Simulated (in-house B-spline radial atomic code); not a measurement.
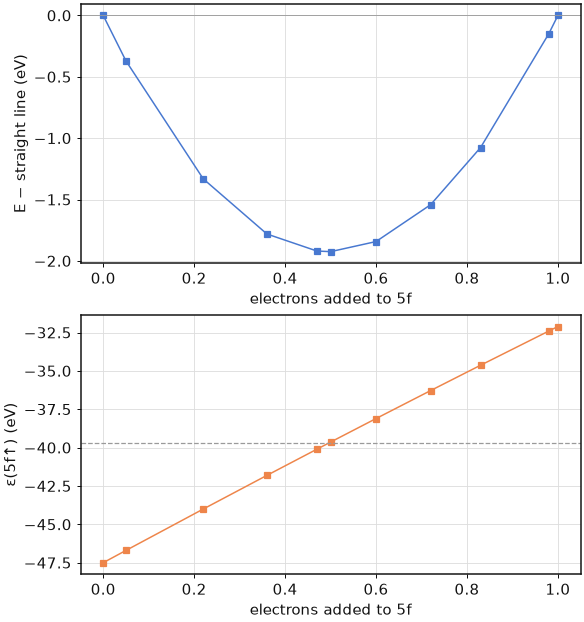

Level of theory: scalar-relativistic (spin-free one-electron X2C) PBE, spin-polarised, spherical fractional occupations, Fermi nucleus, basis-set limit. Computed with an in-house B-spline radial code. The occupation of the 5f shell is varied from Cm⁴⁺ ([Rn] 5f6 (high spin)) to Cm³⁺ ([Rn] 5f7 (high spin)), with spherical fractional occupations. The plot shows the total energy less the straight line between the end points, and the eigenvalue of 5f↑ (the dashed line is minus the energy to take the whole electron out).

> Describe the curve.

The curve is convex (below the straight line), with the largest deviation among the points computed, −1.92 eV, at 0.5. The end points differ by 39.7 eV, the energy to take the electron out. The eigenvalue, which is the slope of the energy (Janak's theorem), moves from −47.5 eV at 0 to −32.1 eV at 1; for a straight line it would stay constant, and a parabola would sag by an eighth of this change, scaled to a whole electron, 1.92 eV. Convexity is the mark of the delocalisation error, which puts fractional charges too low; for p, d and f shells the spherical spreading of the fraction adds to it.

Time and hardware: 11 timed runs behind this needed 0.18 to 0.21 s of wall time each (median 0.19 s), on one thread (processor not recorded).
